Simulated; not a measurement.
# Geometry relaxation, with input and output: CrBrO (part 1 of 2)

System: CrBrO (Pmmn, 6 atoms in the cell).
Method: DFT PBE+U+D3(BJ), scalar-relativistic, plane waves, PAW, Ueff = 3.7 eV on Cr d, spin-polarised.

The structure derives from an entry of the Crystallography Open Database. Figures and captions count atoms from 1; the log counts them from 0 in places.

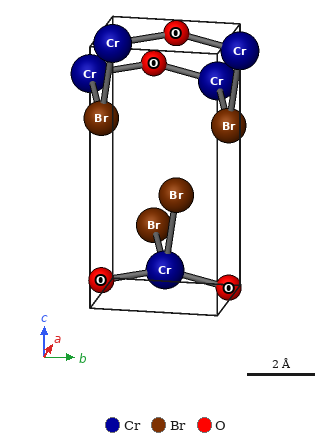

Fig. 1: The starting structure (ball-and-stick view of the cell of the calculation, seen at an oblique angle).

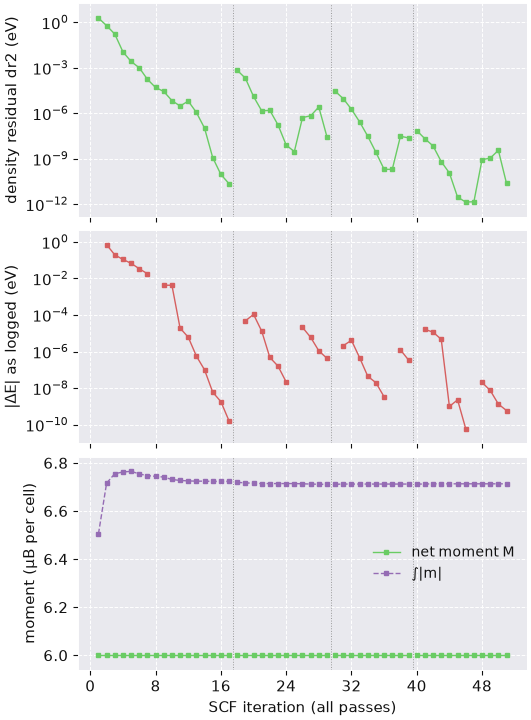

Fig. 2: Convergence of the self-consistent field: density residual dr2, size of the energy change and magnetic moment against the SCF iteration. The dotted lines part the SCF passes of the relaxation: geometry steps, rejected trials and re-solves on a re-selected basis. The passes take 17, 12, 10 and 12 iterations. The net moment stays at 6.0 μB per cell.

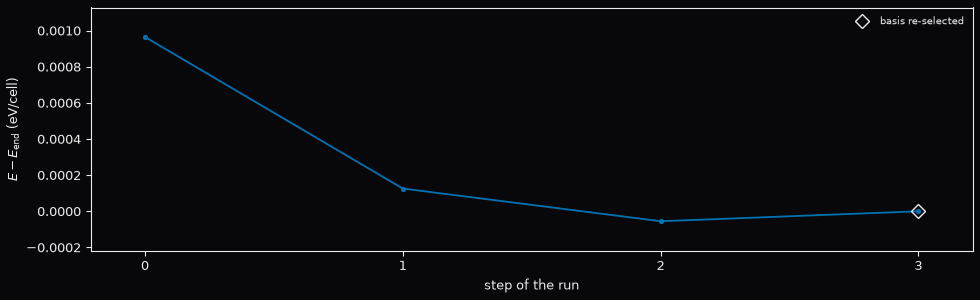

Fig. 3: Progress of the relaxation, step by step (the first geometry is step 0 here and step 1 in the log). The largest moves relative to the cell, 0.011 Å, are those of Br3 and Br4. By element the largest moves are Br 0.011 Å, Cr 0.003 Å, O 0.002 Å. The energy falls by 1.0 meV per cell of the calculation in 2 geometry steps. The largest force component goes from 0.063 to 0.0072 eV/Å. Pressure: 0.28 GPa at the start and 0.61 GPa at the end. A last SCF at the same geometry on a re-selected plane-wave basis shifts the energy by +0.1 meV per cell of the calculation. (Atoms are counted from 1 in the order of the input.)

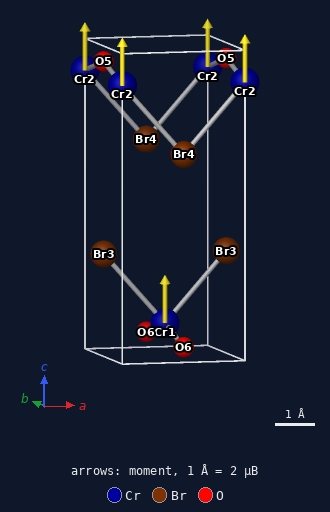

Fig. 4: Magnetic moments of the sites as yellow arrows (ball-and-stick view of the cell of the calculation, seen slightly off an axis; atoms are numbered from 1 in the order of the input); small moments hardly show. The run is collinear, so the axis drawn is arbitrary. Site moments: Cr1, Cr2 (2.54 μB); O5, O6 (−0.07 μB); Br3, Br4 (−0.07 μB). They are counted near the atoms and needn't add up to the moment of the cell.

These pictures come from the run below.

The input
```yaml
crystal:
  lattice:
    - [3.3046761433, 0.0, 0.0]
    - [0.0, 3.8945866469, 0.0]
    - [0.0, 0.0, 8.156183955]
  atoms:
    - { symbol: Cr, position: [0.5, 0.5, 0.1030780125], spin: 2.79 }
    - { symbol: Cr, position: [0.0, 0.0, 0.8969219875], spin: 2.79 }
    - { symbol: Br, position: [0.0, 0.5, 0.3312664105] }
    - { symbol: Br, position: [0.5, 0.0, 0.6687335895] }
    - { symbol: O, position: [0.0, 0.5, 0.9503837619] }
    - { symbol: O, position: [0.5, 0.0, 0.0496162381] }
basis:
  ecutwfc: 420
  ecutrho_ratio: 4
kpoints:
  mp_grid: { grid: [6, 6, 2] }
hamiltonian:
  xc: pbe
  hubbard:
    sites:
      - { species: Cr, l: d, u_eff: 3.7, starting_ns: start.occupation_matrices }
    ns_hold: { iters: 6 }
  dispersion: d3bj
scf:
  occupations: { method: gaussian, width: 0.05 }
  lower_state_search: "off"
output:
  forces: true
  stress: true
  eigenvalues: true
  populations: true
magnetization:
  spin_polarized: true
relax:
  f_tol: 0.01
  max_steps: 40
  cell: { stress_tol: 0.1, fix: [volume] }
```

Run as:
```bash
dft run input.yaml --threads 4 --pin off --max-ram 10240MiB --backend cpu --events-out ev --progress --plain --runs-dir out
```

What the program printed
```
Cr: projections on atomic orbitals take those of the free atom [Ne] 3s2 3p6 3d5 4s1, of charge +0.00 (hamiltonian.pseudopotentials.projection_atoms); the dataset's partial waves leave at most 7.0e-7 of an orbital's norm unspanned inside its sphere
Br: projections on atomic orbitals take those of the free atom [Ar 3d10] 4s2 4p5, of charge +0.00 (hamiltonian.pseudopotentials.projection_atoms); the dataset's partial waves leave at most 2.8e-6 of an orbital's norm unspanned inside its sphere
O: projections on atomic orbitals take those of the free atom [He] 2s2 2p4, of charge +0.00 (hamiltonian.pseudopotentials.projection_atoms); the dataset's partial waves leave at most 1.9e-8 of an orbital's norm unspanned inside its sphere
hamiltonian.hubbard.sites[].starting_ns: atoms 0, 1 take their starting occupation matrices from start.occupation_matrices, whose run converged (SHA-256 )
Engine: dft, x86_64-unknown-linux-gnu
Pseudopotentials: kind: paw
Pseudopotential: Cr, paw, valence charge 14, recommended cutoff 420 eV (normal), Cr.paw
Pseudopotential: Br, paw, valence charge 7, recommended cutoff 420 eV (normal), Br.paw
Pseudopotential: O, paw, valence charge 6, recommended cutoff 420 eV (normal), O.paw
Functional definition: PBE
  parameter kappa = 0.804
  parameter beta = 0.06672455060314922
  exchange = pbe_x(kappa = kappa, mu = beta*pi^2/3)
  correlation = pbe_c(beta = beta)
Crystal: 6 atoms, lattice volume = 104.973 Å³
Basis set: ecut = 420 eV, 2061 PW (Γ), exchange–correlation on 48×54×120 points (8 copies of the dense FFT grid, shifted against one another)
Bands: 36, of which v1, the nominal top of the filled ones, is band 27 counted from 1 (26 counted from 0)
Symmetry: 8 space group operations
Space group: Pmmn (ITA 59), of the structure as read, at distance tolerance 4.7e-5 Å
Magnetic group: BNS 59.405 (UNI 503), of the structure as read, at distance tolerance 4.7e-5 Å
k-points: 32 of 72
Non-local potential: Cr, projectors of the file, l = 0: 3, l = 1: 2, l = 2: 3, l = 3: 1
Non-local potential: Br, projectors of the file, l = 0: 2, l = 1: 2, l = 2: 2
Non-local potential: O, projectors of the file, l = 0: 2, l = 1: 2, l = 2: 1
PAW form: soft (Blöchl's): semilocal exchange-correlation on the pseudo side does not see the compensation charge
PAW one-centre angular grid: Cr, 590 points (default); XC on 64 Gauss nodes
PAW one-centre angular grid: Br, 110 points (default); XC on 64 Gauss nodes
PAW one-centre angular grid: O, 110 points (default); XC on 64 Gauss nodes
Initial density: superposition of atomic densities (chi_scale 0.1, normalization cell, long waves kept (reshape's long-wave potential 0.06 eV rms))
Starting moments: Σ|m| = 5.58 μB on 2 of 6 sites
Initial wavefunctions: pseudopotential atomic-orbital guess
Functional: x = pbe(κ = 0.804, μ = 0.2195149727645171), c = pbe(β = 0.06672455060314922)
SCF iter   1: F=—  HF=-13456.173846 eV  |F-HF|=—  |Δ(HF+E_count)|=         —  Δρ=3.75e-2 (↑3.75e-2 ↓2.92e-2)  dr2=1.90e0  dr2_m=5.25e-1  M=6.000 μB ∫|m|=6.505 μB  β_m=1.00  ethr=3.10e-3  ⟨swp⟩=6.5  Hψ=9402  notcnv=0
preconditioner: auto → Resta (q_TF=auto, 2.442 Å⁻¹)  ε∞=5.7  [insulator: Δε(μ)=1.031 eV  Ē_g=10.305 eV  σ=0.050 eV  W_gap=1.00  n_scr=22 (ndim 8)  ℏωp=22.3 eV  f_vac=0.039  D(μ)=0.00/eV (n_scr^D=0)  ε∞_Penn≈5.7]
spin=Collinear: Resta preconditioning applied to the charge; magnetization (m = ρ↑ − ρ↓) channel mixes plain (no charge-response kernel on spin).
SCF iter   2: F=—  HF=-13456.872952 eV  |F-HF|=—  |Δ(HF+E_count)|=   6.99e-1  Δρ=1.57e-2 (↑1.57e-2 ↓1.52e-2)  dr2=6.04e-1  dr2_m=1.19e-2  M=6.000 μB ∫|m|=6.716 μB  β_m=1.00  ethr=3.10e-3  ⟨swp⟩=2.4  Hψ=4792  notcnv=0  defer=126
SCF iter   3: F=—  HF=-13457.067128 eV  |F-HF|=—  |Δ(HF+E_count)|=   1.94e-1  Δρ=8.65e-3 (↑8.65e-3 ↓8.08e-3)  dr2=1.67e-1  dr2_m=1.34e-3  M=6.000 μB ∫|m|=6.755 μB  β_m=1.00  ethr=1.12e-3  ⟨swp⟩=2.1  Hψ=2786  notcnv=0  defer=126
SCF iter   4: F=—  HF=-13457.175721 eV  |F-HF|=—  |Δ(HF+E_count)|=   1.09e-1  Δρ=1.66e-3 (↑1.66e-3 ↓1.49e-3)  dr2=1.12e-2  dr2_m=1.18e-4  M=6.000 μB ∫|m|=6.762 μB  β_m=1.00  ethr=3.09e-4  ⟨swp⟩=2.0  Hψ=3503  notcnv=0  defer=126
SCF iter   5: F=—  HF=-13457.242628 eV  |F-HF|=—  |Δ(HF+E_count)|=   6.69e-2  Δρ=9.51e-4 (↑9.51e-4 ↓8.02e-4)  dr2=2.61e-3  dr2_m=2.78e-5  M=6.000 μB ∫|m|=6.765 μB  β_m=1.00  ethr=2.08e-5  ⟨swp⟩=2.2  Hψ=3808  notcnv=0  defer=126
SCF iter   6: F=—  HF=-13457.276421 eV  |F-HF|=—  |Δ(HF+E_count)|=   3.38e-2  Δρ=5.52e-4 (↑5.30e-4 ↓5.52e-4)  dr2=1.00e-3  dr2_m=1.29e-5  M=6.000 μB ∫|m|=6.754 μB  β_m=0.30  ethr=4.84e-6  ⟨swp⟩=2.8  Hψ=4324  notcnv=0  defer=126
SCF iter   7: F=—  HF=-13457.294376 eV  |F-HF|=—  |Δ(HF+E_count)|=   1.80e-2  Δρ=3.17e-4 (↑2.07e-4 ↓3.17e-4)  dr2=1.73e-4  dr2_m=2.81e-5  M=6.000 μB ∫|m|=6.747 μB  β_m=0.30  ethr=1.86e-6  ⟨swp⟩=2.0  Hψ=3978  notcnv=0  defer=126
Mixer restart at iter 7: flushing history
spin-set hold released at iteration 7 (site moments contracting): the magnetisation degrees of freedom join the quasi-Newton model from the next iteration; the mixer history was flushed
SCF iter   8: F=—  HF=-13457.302752 eV  |F-HF|=—  |Δ(HF+E_count)|=         —  Δρ=2.11e-4 (↑1.97e-4 ↓2.11e-4)  dr2=5.00e-5  dr2_m=2.36e-5  M=6.000 μB ∫|m|=6.744 μB  β_m=0.30  ethr=3.20e-7  ⟨swp⟩=2.0  Hψ=3801  notcnv=0  defer=126
SCF iter   9: F=—  HF=-13457.306954 eV  |F-HF|=—  |Δ(HF+E_count)|=   4.20e-3  Δρ=1.75e-4 (↑1.75e-4 ↓1.67e-4)  dr2=2.74e-5  dr2_m=1.87e-5  M=6.000 μB ∫|m|=6.741 μB  β_m=0.65  ethr=9.26e-8  ⟨swp⟩=2.0  Hψ=3929  notcnv=0  defer=126
SCF iter  10: F=—  HF=-13457.311207 eV  |F-HF|=—  |Δ(HF+E_count)|=   4.25e-3  Δρ=1.07e-4 (↑1.07e-4 ↓7.83e-5)  dr2=6.86e-6  dr2_m=7.26e-6  M=6.000 μB ∫|m|=6.731 μB  β_m=0.82  ethr=5.07e-8  ⟨swp⟩=2.6  Hψ=4269  notcnv=0  defer=126
SCF iter  11: F=—  HF=-13457.311226 eV  |F-HF|=—  |Δ(HF+E_count)|=   1.91e-5  Δρ=7.33e-5 (↑7.33e-5 ↓3.90e-5)  dr2=3.00e-6  dr2_m=2.61e-6  M=6.000 μB ∫|m|=6.727 μB  β_m=0.91  ethr=1.27e-8  ⟨swp⟩=2.2  Hψ=3470  notcnv=0  defer=126
SCF iter  12: F=—  HF=-13457.311232 eV  |F-HF|=—  |Δ(HF+E_count)|=   6.09e-6  Δρ=5.51e-5 (↑3.27e-5 ↓5.51e-5)  dr2=6.35e-6  dr2_m=2.64e-7  M=6.000 μB ∫|m|=6.725 μB  β_m=0.79  ethr=5.56e-9  ⟨swp⟩=2.5  Hψ=4044  notcnv=0  defer=126
SCF iter  13: F=—  HF=-13457.311231 eV  |F-HF|=—  |Δ(HF+E_count)|=   5.61e-7  Δρ=3.18e-5 (↑3.18e-5 ↓3.30e-6)  dr2=1.13e-6  dr2_m=2.13e-7  M=6.000 μB ∫|m|=6.724 μB  β_m=0.70  ethr=5.56e-9  ⟨swp⟩=2.1  Hψ=3367  notcnv=0  defer=126
SCF iter  14: F=—  HF=-13457.311231 eV  |F-HF|=—  |Δ(HF+E_count)|=   9.93e-8  Δρ=5.91e-6 (↑5.91e-6 ↓4.82e-6)  dr2=1.04e-7  dr2_m=7.19e-9  M=6.000 μB ∫|m|=6.724 μB  β_m=0.70  ethr=2.10e-9  ⟨swp⟩=2.7  Hψ=4143  notcnv=0  defer=126
iter 15 did not close the SCF: its close was put off until two iterations running show no level that it waits for move by more than its bar (scf_convergence_deferred on its scf_iter line)
SCF iter  15: F=-13457.311231 eV  HF=-13457.311231 eV  |F-HF|=9.15e-10  |Δ(HF+E_count)|=   5.94e-9  Δρ=1.12e-6 (↑1.12e-6 ↓9.42e-7)  dr2=1.18e-9  dr2_m=8.05e-10  M=6.000 μB ∫|m|=6.723 μB  β_m=0.85  ethr=1.85e-10  ⟨swp⟩=10.7  Hψ=8109  notcnv=0
iter 16 did not close the SCF: its close was put off until two iterations running show no level that it waits for move by more than its bar (scf_convergence_deferred on its scf_iter line)
SCF iter  16: F=-13457.311231 eV  HF=-13457.311231 eV  |F-HF|=1.13e-10  |Δ(HF+E_count)|=   1.81e-9  Δρ=3.29e-7 (↑3.29e-7 ↓1.64e-7)  dr2=9.17e-11  dr2_m=3.68e-11  M=6.000 μB ∫|m|=6.723 μB  β_m=0.92  ethr=2.19e-12  ⟨swp⟩=1.0  Hψ=5928  notcnv=0
SCF iter  17: F=-13457.311231 eV  HF=-13457.311231 eV  |F-HF|=9.09e-12  |Δ(HF+E_count)|=  1.60e-10  Δρ=8.21e-8 (↑8.21e-8 ↓6.12e-8)  dr2=2.24e-11  dr2_m=5.79e-13  M=6.000 μB ∫|m|=6.723 μB  ethr=1.00e-12  ⟨swp⟩=1.0  Hψ=5041  notcnv=0
SCF 1 converged in 17 iterations: F = -13457.311231 eV  dr2 = 2.24e-11
  greatest PAW one-centre occupation: 1.000 electrons in one spin orbital (limit 2), on the Cr atom at site 1 (counted from 0), in its partial waves of l = 0
relax step   1: F+E_penalty+E_count = -13457.31123126 eV  Δ(F+E_penalty+E_count) = +0.000e0 eV  max|allowed force component| = 6.267e-2 eV/Å  Δτ_max = 0.0000 Å  P = +0.276 GPa  Ω = 104.973 Å³  fix = [volume]  reactions: volume +0.276 GPa  (17 SCF iters, dr2 threshold 1.00e-7 eV, accepted)
Basis set: ecut = 420 eV, 2077 PW (Γ), exchange–correlation on 48×54×120 points (8 copies of the dense FFT grid, shifted against one another)
Initial density: handed on by an earlier stage of this run
Starting moments: Σ|m| = 5.58 μB on 2 of 6 sites; this step starts from the density that it was given
Initial wavefunctions: those handed on with the density
iter 1 solved again at ethr=1.19e-6 eV; its pass at ethr=3.10e-3 eV (dr2=6.41e-4 eV) is discarded
SCF iter   1: F=—  HF=-13457.311874 eV  |F-HF|=—  |Δ(HF+E_count)|=         —  Δρ=7.34e-4 (↑7.34e-4 ↓3.95e-4)  dr2=6.85e-4  dr2_m=1.41e-4  M=6.000 μB ∫|m|=6.719 μB  β_m=0.30  ethr=1.19e-6  ⟨swp⟩=3.2  Hψ=11081  notcnv=0
preconditioner: auto → Resta (q_TF=auto, 2.442 Å⁻¹)  ε∞=5.7  [insulator: Δε(μ)=1.161 eV  Ē_g=10.276 eV  σ=0.050 eV  W_gap=1.00  n_scr=22 (ndim 8)  ℏωp=22.3 eV  f_vac=0.069  D(μ)=0.00/eV (n_scr^D=0)  ε∞_Penn≈5.7]
spin=Collinear: Resta preconditioning applied to the charge; magnetization (m = ρ↑ − ρ↓) channel mixes plain (no charge-response kernel on spin).
SCF iter   2: F=—  HF=-13457.311921 eV  |F-HF|=—  |Δ(HF+E_count)|=   4.71e-5  Δρ=5.04e-4 (↑5.04e-4 ↓2.65e-4)  dr2=2.06e-4  dr2_m=7.55e-5  M=6.000 μB ∫|m|=6.717 μB  β_m=0.52  ethr=1.19e-6  ⟨swp⟩=1.1  Hψ=2313  notcnv=0
SCF iter   3: F=—  HF=-13457.312029 eV  |F-HF|=—  |Δ(HF+E_count)|=   1.08e-4  Δρ=1.41e-4 (↑1.41e-4 ↓8.48e-5)  dr2=1.28e-5  dr2_m=6.51e-6  M=6.000 μB ∫|m|=6.715 μB  β_m=0.65  ethr=3.82e-7  ⟨swp⟩=2.4  Hψ=3972  notcnv=0
SCF iter   4: F=—  HF=-13457.312042 eV  |F-HF|=—  |Δ(HF+E_count)|=   1.31e-5  Δρ=2.79e-5 (↑2.79e-5 ↓1.62e-5)  dr2=1.45e-6  dr2_m=1.31e-7  M=6.000 μB ∫|m|=6.714 μB  β_m=0.74  ethr=2.36e-8  ⟨swp⟩=2.5  Hψ=4306  notcnv=0
SCF iter   5: F=—  HF=-13457.312042 eV  |F-HF|=—  |Δ(HF+E_count)|=   4.72e-7  Δρ=2.26e-5 (↑2.26e-5 ↓1.86e-5)  dr2=1.55e-6  dr2_m=2.24e-8  M=6.000 μB ∫|m|=6.714 μB  β_m=0.61  ethr=2.69e-9  ⟨swp⟩=2.3  Hψ=3856  notcnv=0
SCF iter   6: F=—  HF=-13457.312042 eV  |F-HF|=—  |Δ(HF+E_count)|=   1.59e-7  Δρ=6.90e-6 (↑6.90e-6 ↓6.89e-6)  dr2=1.70e-7  dr2_m=2.99e-9  M=6.000 μB ∫|m|=6.714 μB  β_m=0.80  ethr=2.69e-9  ⟨swp⟩=1.7  Hψ=2814  notcnv=0
SCF iter   7: F=—  HF=-13457.312042 eV  |F-HF|=—  |Δ(HF+E_count)|=   2.15e-8  Δρ=1.50e-6 (↑1.50e-6 ↓1.16e-6)  dr2=7.99e-9  dr2_m=1.03e-10  M=6.000 μB ∫|m|=6.714 μB  β_m=0.80  ethr=3.15e-10  ⟨swp⟩=2.9  Hψ=7903  notcnv=0
Mixer restart at iter 7: flushing history
SCF iter   8: F=—  HF=-13457.312042 eV  |F-HF|=—  |Δ(HF+E_count)|=         —  Δρ=9.55e-7 (↑9.55e-7 ↓6.44e-7)  dr2=2.95e-9  dr2_m=6.39e-11  M=6.000 μB ∫|m|=6.714 μB  β_m=0.80  ethr=1.48e-11  ⟨swp⟩=1.1  Hψ=2364  notcnv=0
SCF iter   9: F=—  HF=-13457.312063 eV  |F-HF|=—  |Δ(HF+E_count)|=   2.09e-5  Δρ=3.88e-5 (↑3.88e-5 ↓1.83e-5)  dr2=5.20e-7  dr2_m=5.96e-7  M=6.000 μB ∫|m|=6.713 μB  β_m=0.90  ethr=5.46e-12  ⟨swp⟩=4.4  Hψ=6288  notcnv=0
SCF iter  10: F=—  HF=-13457.312069 eV  |F-HF|=—  |Δ(HF+E_count)|=   5.95e-6  Δρ=2.64e-5 (↑2.64e-5 ↓8.59e-6)  dr2=6.79e-7  dr2_m=1.61e-7  M=6.000 μB ∫|m|=6.712 μB  β_m=0.95  ethr=5.46e-12  ⟨swp⟩=4.0  Hψ=6317  notcnv=0
SCF iter  11: F=—  HF=-13457.312070 eV  |F-HF|=—  |Δ(HF+E_count)|=   1.09e-6  Δρ=2.89e-5 (↑2.89e-5 ↓2.59e-5)  dr2=2.59e-6  dr2_m=2.15e-8  M=6.000 μB ∫|m|=6.711 μB  β_m=0.72  ethr=5.46e-12  ⟨swp⟩=4.2  Hψ=6682  notcnv=0
SCF iter  12: F=-13457.312070 eV  HF=-13457.312070 eV  |F-HF|=2.05e-8  |Δ(HF+E_count)|=   4.23e-7  Δρ=4.30e-6 (↑4.30e-6 ↓2.22e-6)  dr2=2.74e-8  dr2_m=5.73e-9  M=6.000 μB ∫|m|=6.711 μB  ethr=5.46e-12  ⟨swp⟩=1.2  Hψ=8781  notcnv=0
SCF 2 converged in 12 iterations: F = -13457.312070 eV  dr2 = 2.74e-8
relax step   2: F+E_penalty+E_count = -13457.31206976 eV  Δ(F+E_penalty+E_count) = -8.385e-4 eV  max|allowed force component| = 3.243e-2 eV/Å  Δτ_max = 0.0125 Å  P = +0.651 GPa  Ω = 104.973 Å³  energy of the carried Pulay correction = -3.006e-17 eV  fix = [volume]  reactions: volume +0.651 GPa  (12 SCF iters, dr2 threshold 2.45e-7 eV, accepted)
Basis set: ecut = 420 eV, 2069 PW (Γ), exchange–correlation on 48×54×120 points (8 copies of the dense FFT grid, shifted against one another)
iter 1 solved again at ethr=4.64e-8 eV; its pass at ethr=3.10e-3 eV (dr2=2.50e-5 eV) is discarded
```

The PBE+U+D3(BJ) fixed-volume relaxation behind this (6 atoms in its input) took 25 s on 4 threads of Intel Xeon Platinum 8259CL (Skylake/Cascade Lake), with a peak memory of 0.71 GiB. The host was shared, so the time is rough. The program was a development build.
